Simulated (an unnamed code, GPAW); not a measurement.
# TiS (model structure) sheet: optical absorption, part 2 of 2

Wanted: the polarisability per area and the absorbance of a TiS (model structure) sheet. The structure is a model built here, which may or may not match a known phase. The cell is first relaxed with the unnamed code.

GPAW 26.7.0; DFT, PBE, plane-wave PAW (GPAW data sets), scalar-relativistic, RPA, optical limit.

So far: Starting point; Relaxation.

## Step 3: Ground state

The self-consistent density comes first; it also tells whether there is a gap, which decides the occupations and the need for a Drude term.

This step: DFT, PBE, plane-wave PAW (GPAW data sets), scalar-relativistic, ground state (GPAW 26.7.0).

The cell differs from the one that the last finished run ended in (c 30.104 → 18.925 Å).

Input file gs.py:

```python
from ase import Atoms
from ase.dft.bandgap import bandgap
from gpaw import GPAW, PW, FermiDirac

atoms = Atoms(['Ti', 'Ti', 'S', 'S'],
              cell=[[3.308465742122, 0.000000000000, 0.000000000000],
                    [0.000000000000, 3.308465742122, 0.000000000000],
                    [0.000000000000, 0.000000000000, 18.925440000000]],
              scaled_positions=[[0.049548481100, 0.000000000000, 0.544620009600],
                                [0.549548481100, 0.500000000000, 0.455379990400],
                                [0.049548481100, 0.000000000000, 0.412625172300],
                                [0.549548481100, 0.500000000000, 0.587374827700]],
              pbc=[True, True, False])
atoms.calc = GPAW(mode=PW(450), xc='PBE', kpts={'size': (7, 7, 1), 'gamma': True},
                  occupations=FermiDirac(0.05), maxiter=150, txt='gs.txt')
print('energy (eV)', atoms.get_potential_energy())
print('Fermi level (eV)', atoms.calc.get_fermi_level())
print('valence electrons', atoms.calc.get_number_of_electrons())
print('gap (eV)', bandgap(atoms.calc, output=None)[0])
print('direct gap (eV)', bandgap(atoms.calc, direct=True, output=None)[0])
atoms.calc.write('gs.gpw')
```

Command:

```
OMP_NUM_THREADS=1 python gs.py
```

Numbers of over 12 decimals in the logs are rounded to 6 here.

What it wrote:

```text
__  _  _
 | _ |_)|_||  |
 |__||  | ||/\| - 26.7.0

Versions:
  Python: 3.12.14
  ASE:    3.29.0
  Numpy:  2.5.5
  Scipy:  1.18.1
  Libxc:  7.0.0

Input parameters:
  mode=PW(ecut=450.000000),
  kpts=MonkhorstPack(size=(7, 7, 1), gamma=True),
  maxiter=150,
  occupations=Occupations(name='fermi-dirac', width=0.05, fixmagmom=False),
  xc=XC(name='PBE')

Diagonalizing LCAO Hamiltonian
Converting LCAO to pw mode
   .-------.
  /|       |
 * |       |
 | |       |
 | |       |
 | |       |
 | |       |
 | |       |
 | |       |
 | |       |
 | |  S    |
 | |       |
 Ti|       |
 | |       |
 | |  Ti   |
 | |       |
 S |       |
 | |       |
 | |       |
 | |       |
 | |       |
 | |       |
 | |       |
 | .-------.
 |/       /
 *-------*

Atoms  # Å, Bohr magnetons
|   | symbol |        x |        y |         z |    initial magnetic moments |
| 0 |     Ti | 0.163929 | 0.000000 | 10.307173 | ( 0.0000,  0.0000,  0.0000) |
| 1 |     Ti | 1.818162 | 1.654233 |  8.618267 | ( 0.0000,  0.0000,  0.0000) |
| 2 |      S | 0.163929 | 0.000000 |  7.809113 | ( 0.0000,  0.0000,  0.0000) |
| 3 |      S | 1.818162 | 1.654233 | 11.116327 | ( 0.0000,  0.0000,  0.0000) |

Unit cell  # Å
| periodic |        x |        y |         z |   lengths |    angles |
|      yes | 3.308466 | 0.000000 |  0.000000 |  3.308466 | 90.000000 |
|      yes | 0.000000 | 3.308466 |  0.000000 |  3.308466 | 90.000000 |
|       no | 0.000000 | 0.000000 | 18.925440 | 18.925440 | 90.000000 |

Number of symmetries: 2
Symmetry operations  # r_c * U_cc + t_c -> r_c
|   | kind |            matrix            |
| 0 |  E   |  1, 0, 0,  0, 1, 0,  0, 0, 1 |
| 1 |  σ   |  1, 0, 0,  0,-1, 0,  0, 0, 1 |

BZ-sampling:
  Number of BZ points: 49
  Number of IBZ points: 16

  Monkhorst-Pack size: [7, 7, 1]
  Monkhorst-Pack shift: [0, 0, 0]

K-points  # in reciprocal-cell coordinates
|     |                                coordinates |     weight |
|   0 | (  0.00000000,   0.00000000,   0.00000000) | 0.02040816 |
|   1 | (  0.00000000,   0.14285714,   0.00000000) | 0.04081633 |
|   2 | (  0.00000000,   0.28571429,   0.00000000) | 0.04081633 |
|   3 | (  0.00000000,   0.42857143,   0.00000000) | 0.04081633 |
|   4 | (  0.14285714,   0.00000000,   0.00000000) | 0.04081633 |
|   5 | (  0.14285714,   0.14285714,   0.00000000) | 0.08163265 |
|   6 | (  0.14285714,   0.28571429,   0.00000000) | 0.08163265 |
|   7 | (  0.14285714,   0.42857143,   0.00000000) | 0.08163265 |
|   8 | (  0.28571429,   0.00000000,   0.00000000) | 0.04081633 |
|   9 | (  0.28571429,   0.14285714,   0.00000000) | 0.08163265 |
| ... |                                            |            |
|  15 | (  0.42857143,   0.42857143,   0.00000000) | 0.08163265 |

Plane wave coefficients: 4512
Cutoff: 450.000000 eV

Spin-components: 1 (collinear spins)
Bands:           26
Projectors:      22
Spin-degeneracy: 2
Datatype:        complex128

Parallelization:
  kpt:    1
  domain: 1
  band:   1

Density:
  Valence electrons: 36.0
  Components: 1
  Grid points: [18 18 96]
  Charge: 0.0  # |e|

Potential:
  Grid points: [18 18 96]

species:
  Ti:
    name:    Titanium
    id:
    Z:       22.0
    valence: 12
    core:    10
    charge:  0.0  # [|e|]
    compensation charges:
      type: gauss
      rc: 0.38  # [Å]
      lmax: 2
    cutoffs:
      filter: 2.23  # [Å]
      core: 1.02  # [Å]
    projectors
    | kind |    occ | energy [eV] | rcut [Å] |
    |   3s |  2.000 |     -62.623 |    1.270 |
    |   4s |  2.000 |      -4.466 |    1.270 |
    |   3p |  6.000 |     -38.862 |    1.058 |
    |   4p |  0.000 |      -1.466 |    1.058 |
    |   3d |  2.000 |      -4.258 |    1.058 |
    |    d |        |      22.953 |    1.058 |

    Using partial waves for Ti as LCAO basis

  S:
    name:    Sulfur
    id:
    Z:       16.0
    valence: 6
    core:    10
    charge:  0.0  # [|e|]
    compensation charges:
      type: gauss
      rc: 0.24  # [Å]
      lmax: 2
    cutoffs:
      filter: 1.77  # [Å]
      core: 1.66  # [Å]
    projectors
    | kind |    occ | energy [eV] | rcut [Å] |
    |   3s |  2.000 |     -17.254 |    0.974 |
    |   3p |  4.000 |      -7.008 |    0.979 |
    |    s |        |       9.957 |    0.974 |
    |    p |        |      20.203 |    0.979 |
    |    d |        |       0.000 |    0.900 |

    Using partial waves for S as LCAO basis

Reference energy: -68163.268358  # eV

eigensolver:
  PPCG
  Converge bands: occupied
  niter=2

density mixing:
  MSR1-Mixer
  Pratt-step length: 0.05
  Maximum mixing coefficient: 0.75
  Old densities: 10
  SVD Regularization: 0.005
  Good broyden scale: 1.0
  Trust region scale: 1.0
  Backstep threshold: 4.0
  History deletion threshold: 6.0
  Fourier metric: weight=20.0, sigma=0.015

occupation numbers:
  Fermi-Dirac:
    width: 0.0500  # eV

poisson solver:
  ecut: 3600.000000  # eV

xc functional:
  name: PBE with 2 nearest neighbor stencil

convergence criteria:
- Maximum [total energy] change in last 3 cyles: 0.0005 eV / valence electron
- Maximum integral of absolute [dens]ity change: 0.0001 electrons / valence electron
- Maximum integral of absolute [eigenst]ate change: 4e-08 eV^2 / valence electron
maximum number of iterations: 150

SCF iterations
|iter     |      energy | eigst |  dens |
|iter:   1||  -27.523080 | +0.36 |       |
|iter:   2||  -27.357806 | -1.43 | -1.21 |
|iter:   3||  -26.879710 | -0.62 | -1.25 |
|iter:   4||  -26.734094 | -1.17 | -1.51 |
|iter:   5||  -26.693191 | -1.91 | -1.77 |
|iter:   6||  -26.700049 | -2.87 | -2.02 |
|iter:   7||  -26.699689c| -3.85 | -2.77 |
|iter:   8||  -26.699732c| -4.39 | -3.27 |
|iter:   9||  -26.699735c| -5.12 | -4.01c|
|iter:  10||  -26.699736c| -5.50 | -4.57c|
|iter:  11||  -26.699737c| -6.01 | -5.08c|
|iter:  12||  -26.699737c| -6.39 | -4.68c|
|iter:  13||  -26.699737c| -6.79 | -5.49c|
|iter:  14||  -26.699737c| -7.22 | -5.59c|
|iter:  15||  -26.699737c| -7.51c| -6.20c|

Converged in 15 steps
Energy contributions relative to reference atoms: (reference = -68163.268358)

Energy contributions:
  Kinetic:          28.190380
  Coulomb:         -27.287573
  Zero:             -0.054184
  External:          0.000000
  Xc:              -27.538048
  Entropy:          -0.020624
  Spinorbit:         0.000000
  ----------------------------
  Free energy:     -26.710048
  Extrapolated:    -26.699737

dipole moment: (-16.435201, -21.091989, 0.000005)  # |e|*Ang

Fermi level: 0.276
Eigenvalues  # (at kpt = [0.000, 0.000, 0.000])
| band index |      eig [eV] | occ [0-2] |
|          0 |       -57.175 |     2.000 |
|        ... |               |           |
|         11 |        -4.962 |     2.000 |
|         12 |        -2.809 |     2.000 |
|         13 |        -2.809 |     2.000 |
|         14 |        -2.449 |     2.000 |
|         15 |        -2.375 |     2.000 |
|         16 |        -2.375 |     2.000 |
|         17 |        -0.410 |     2.000 |
|         18 |         0.218 |     1.520 |
|         19 |         0.313 |     0.643 |
|         20 |         0.313 |     0.643 |
|         21 |         1.469 |     0.000 |
|         22 |         1.502 |     0.000 |
|         23 |         2.627 |     0.000 |
|         24 |         3.386 |     0.000 |
|         25 |         3.386 |     0.000 |

No gap
No difference between direct/indirect transitions
vacuum-level: 4.168  # V

--- standard output ---
energy (eV) -26.699737
Fermi level (eV) 0.276036
valence electrons 36.0
gap (eV) 0.0
direct gap (eV) 0.0
```

Read-outs, printed or worked out from the files:

| Item | Value |
| --- | --- |
| energy | -26.70 eV |
| Fermi energy | 0.2760 eV |
| electrons | 36 |

There are states at the Fermi level within the smearing, so the occupations stay smeared and the carriers get a Drude term.

## Step 4: Bands for the response

At the fixed density, many empty bands are solved on the mesh of the response, since the spectrum sums over them.

This step: DFT, PBE, plane-wave PAW (GPAW data sets), scalar-relativistic, bands at fixed density (GPAW 26.7.0).

Input file nscf.py:

```python
from ase.dft.bandgap import bandgap
from gpaw import GPAW, FermiDirac

calc = GPAW('gs.gpw').fixed_density(kpts={'size': (20, 20, 1), 'gamma': True}, nbands=64, convergence={'bands': 58},
                                    occupations=FermiDirac(0.05), txt='nscf.txt')
print('gap (eV)', bandgap(calc, output=None)[0])
print('direct gap (eV)', bandgap(calc, direct=True, output=None)[0])
print('top band over the Fermi level (eV)', min(calc.get_eigenvalues(kpt=k)[57] for k in range(len(calc.get_ibz_k_points()))) - calc.get_fermi_level())
calc.write('full.gpw', mode='all')
```

Command:

```
OMP_NUM_THREADS=1 python nscf.py
```

What it wrote:

```text
Diagonalizing LCAO Hamiltonian
Converting LCAO to pw mode
convergence criteria:
- Maximum integral of absolute [eigenst]ate change: 4e-08 eV^2 / valence electron
maximum number of iterations: 150

SCF iterations
|iter     |      energy | eigst |  dens |
|iter:   1||             | +3.20 |       |
|iter:   2||             | +1.96 |       |
|iter:   3||             | +0.96 |       |
|iter:   4||             | -0.22 |       |
|iter:   5||             | -1.16 |       |
|iter:   6||             | -2.16 |       |
|iter:   7||             | -2.91 |       |
|iter:   8||             | -3.75 |       |
|iter:   9||             | -4.41 |       |
|iter:  10||             | -5.19 |       |
|iter:  11||             | -5.84 |       |
|iter:  12||             | -6.54 |       |
|iter:  13||             | -7.12 |       |
|iter:  14||             | -7.53c|       |
SCF steps: 14
  __  _  _
 | _ |_)|_||  |
 |__||  | ||/\| - 26.7.0

Versions:
  Python: 3.12.14
  ASE:    3.29.0
  Numpy:  2.5.5
  Scipy:  1.18.1
  Libxc:  7.0.0

Input parameters:
  mode=PW(ecut=450.000000),
  convergence={'bands': 58},
  gpts=array([18, 18, 96]),
  kpts=MonkhorstPack(size=(20, 20, 1), gamma=True),
  maxiter=150,
  nbands=64,
  occupations=Occupations(name='fermi-dirac', width=0.05, fixmagmom=False),
  parallel={},
  xc=XC(name='PBE')

--- standard output ---
gap (eV) 0.0
direct gap (eV) 0.0
top band over the Fermi level (eV) 15.221687
```

## Step 5: Dielectric function, RPA

Transitions between filled and empty bands, summed over the zone, give the optical response, so mesh, band count and broadening shape it.

The induced potential is part of this response.

This step: DFT, PBE, plane-wave PAW (GPAW data sets), scalar-relativistic, RPA, optical limit (GPAW 26.7.0).

Input file df.py:

```python
from gpaw.response.df import DielectricFunction

df = DielectricFunction('full.gpw', frequencies={'type': 'nonlinear', 'domega0': 0.03, 'omega2': 8},
                        ecut=50,
                        eta=0.15,
                        nbands=58,
                        truncation='2D',
                        rate=0.03,
                        txt='df.txt')
for direction in ['x', 'y', 'z']:
    df.get_polarizability(xc='RPA', direction=direction, filename=f'df_{direction}.csv')
```

Command:

```
OMP_NUM_THREADS=1 python df.py
```

What it wrote:

```text
Using integrator: PointIntegrator
NonLinearFrequencyDescriptor(from 0.000 to 76.487 eV, 515 points)
Nonperiodic BCs:  [False False  True]
Using integrator: PointIntegrator
NonLinearFrequencyDescriptor(from 0.000 to 76.487 eV, 515 points)
Nonperiodic BCs:  [False False  True]
Using integrator: PointIntegrator

Calculating chi0 body with:
    Ground state adapter containing:
    Number of spins: 1
    Number of kpoints: 400
    Number of irreducible kpoints: 121
    Number of completely occupied states: 16
    Number of partially occupied states: 21

    Linear response parametrization:
    q_c: [0.0, 0.0, 0.0]
    Number of frequency points: 515
    Planewave cutoff: 50.0
    Number of bands: 58
    Number of planewaves: 157
    Broadening (eta): 0.15

Integrating chi0 body.

Symmetries of q_c:
    Direct symmetries (Uq -> q): 2
    Indirect symmetries (TUq -> q): 2
In total 4 allowed symmetries.

121 groups of equivalent kpoints. 69.75% reduction.

Integral kind: spectral function

Calculating chi0 optical extensions with:
    Ground state adapter containing:
    Number of spins: 1
    Number of kpoints: 400
    Number of irreducible kpoints: 121
    Number of completely occupied states: 16
    Number of partially occupied states: 21

    Linear response parametrization:
    Number of frequency points: 515
    Planewave cutoff: 50.0
    Number of bands: 58
    Number of planewaves: 157
    Broadening (eta): 0.15
Integrating chi0 head and wings.

Symmetries of q_c:
    Direct symmetries (Uq -> q): 2
    Indirect symmetries (TUq -> q): 2
In total 4 allowed symmetries.

121 groups of equivalent kpoints. 69.75% reduction.

Integral kind: spectral function wings

Calculating drude chi0 with:
    Number of frequency points:515
    Plasma frequency decay rate: 0.03 eV

    Ground state adapter containing:
    Number of spins: 1
    Number of kpoints: 400
    Number of irreducible kpoints: 121
    Number of completely occupied states: 16
    Number of partially occupied states: 21

Symmetries of q_c:
    Direct symmetries (Uq -> q): 2
    Indirect symmetries (TUq -> q): 2
In total 4 allowed symmetries.

121 groups of equivalent kpoints. 69.75% reduction.

Integral kind: intraband
Plasma frequency:
[[2.92-0.j 0.  +0.j 0.  -0.j]
 [0.  +0.j 2.92-0.j 0.  +0.j]
 [0.  -0.j 0.  +0.j 0.  +0.j]]
```

This step gave:

| Quantity | Value |
| --- | --- |
| strongest absorbance peak | 5.620 eV |
| peak absorbance | 14.44 % |

The absorbance of the free sheet, E ∥ x or y has structure finer than the step of the table below, so its rows give means over 0.5 eV, whole bins alone (the curve runs from 0.305 to 15.1 eV). Peaks (eV: height): 1.49: 8.67, 5.61: 14.4, 6.99: 11.4, 8.45: 10.2.

Table of absorbance of the free sheet, E ∥ x or y by photon energy; means over each step:

| photon energy (eV) | absorbance of the free sheet, E ∥ x or y (%) |
| --- | --- |
| 1.0 | 3.71 |
| 1.5 | 7.90 |
| 2.0 | 5.52 |
| 2.5 | 3.58 |
| 3.0 | 4.30 |
| 3.5 | 5.87 |
| 4.0 | 6.14 |
| 4.5 | 7.79 |
| 5.0 | 9.73 |
| 5.5 | 13.2 |
| 6.0 | 12.7 |
| 6.5 | 10.2 |
| 7.0 | 10.8 |
| 7.5 | 8.40 |
| 8.0 | 8.56 |
| 8.5 | 9.77 |
| 9.0 | 8.63 |
| 9.5 | 8.27 |
| 10.0 | 8.88 |
| 10.5 | 9.15 |
| 11.0 | 9.11 |
| 11.5 | 8.22 |
| 12.0 | 7.37 |
| 12.5 | 7.22 |
| 13.0 | 6.69 |
| 13.5 | 6.19 |
| 14.0 | 5.92 |
| 14.5 | 5.46 |

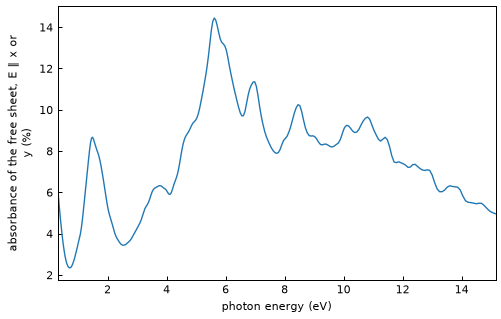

Absorbance of the free sheet, E ∥ x or y against photon energy.

The Im polarisability per area has structure finer than the step of the table below, so its rows give means over 1 eV, whole bins alone (the curve runs from 0.305 to 15.1 eV). Peaks (eV: height): E ∥ x or y 1.5: 10.2, 5.6: 4.76; E ∥ z 10.3: 0.198, 12.2: 0.212, 13.4: 0.202.

The Im polarisability per area by photon energy; means over each step:

| photon energy (eV) | E ∥ x or y (Å) | E ∥ z (Å) |
| --- | --- | --- |
| 1 | 7.13 | 0.00302 |
| 2 | 5.12 | 0.00609 |
| 3 | 2.40 | 0.00702 |
| 4 | 2.68 | 0.00659 |
| 5 | 3.52 | 0.0132 |
| 6 | 3.81 | 0.0218 |
| 7 | 2.53 | 0.0390 |
| 8 | 1.89 | 0.0655 |
| 9 | 1.69 | 0.113 |
| 10 | 1.51 | 0.169 |
| 11 | 1.42 | 0.159 |
| 12 | 1.06 | 0.191 |
| 13 | 0.865 | 0.185 |
| 14 | 0.706 | 0.176 |

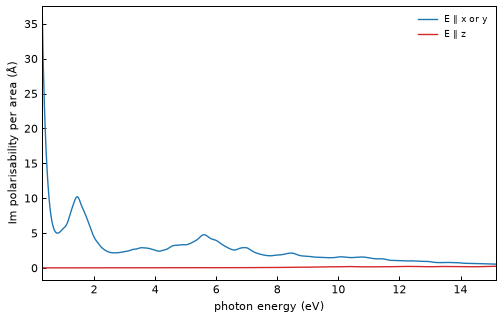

Im polarisability per area against photon energy.

Re polarisability per area against photon energy:

| photon energy (eV) | E ∥ x or y (Å) | E ∥ z (Å) |
| --- | --- | --- |
| 1 | -4.70 | 0.381 |
| 2 | -3.72 | 0.386 |
| 3 | 0.565 | 0.388 |
| 4 | 0.817 | 0.397 |
| 5 | 1.24 | 0.417 |
| 6 | -0.849 | 0.429 |
| 7 | -1.03 | 0.456 |
| 8 | -0.554 | 0.479 |
| 9 | -0.824 | 0.501 |
| 10 | -0.592 | 0.487 |
| 11 | -0.929 | 0.458 |
| 12 | -0.887 | 0.477 |
| 13 | -0.907 | 0.453 |
| 14 | -0.821 | 0.468 |
| 15 | -0.707 | 0.562 |

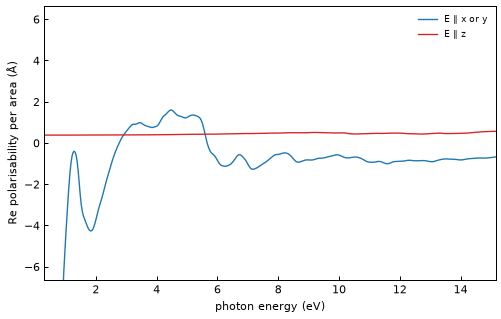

Re polarisability per area, plotted against photon energy. Below 1 eV the curve runs off the scale.

## Step 6: Summary of results

| Property | Result |
| --- | --- |
| strongest absorbance peak | 5.62 eV |
| peak absorbance | 14.4 % |

In words: At this level (PBE, RPA) the TiS sheet is metallic or nearly so and absorbs 4.0 % of green light at normal incidence. In the base run the highest peak of the absorbance, the carriers’ rise at the lowest energies apart, is 14.4 % of normally incident light, at 5.62 eV (E ∥ x, up to 15 eV). The carriers' damping of 0.03 eV is typed, not computed; it shapes the response at the lowest energies. The run has no spin polarisation; magnetic order or correlation, untested here, could change the spectrum. The sum runs over mesh points, so small or evenly spaced maxima can still be ripples of the mesh. The curves end at 15 eV, about where the summed bands run out. GPAW gives the polarisability directly, with the Coulomb interaction cut off across the sheet. In this version of GPAW the matrix elements of the optical limit are incomplete, which can lower ε − 1 by up to a tenth where first-row anions or d states rule, and shift it by more in d metals. GPAW's carrier term has the form −ωp²/(ω + i·rate)², which damps like twice the rate and fails at low energy, so the curves leave the lowest energies out.

[Machine, clock and banner lines and Python warnings are left out of the logs.]

[Logs are printed without paths, hosts, clocks, repeated set-up lines and the standing remarks that a program may print on its own settings, such as how far it seeks lower states.]

[Hosts, paths, dates, database ids (printed as entryN), source tags and the programs' standing remarks are cut or masked in the printed files.]
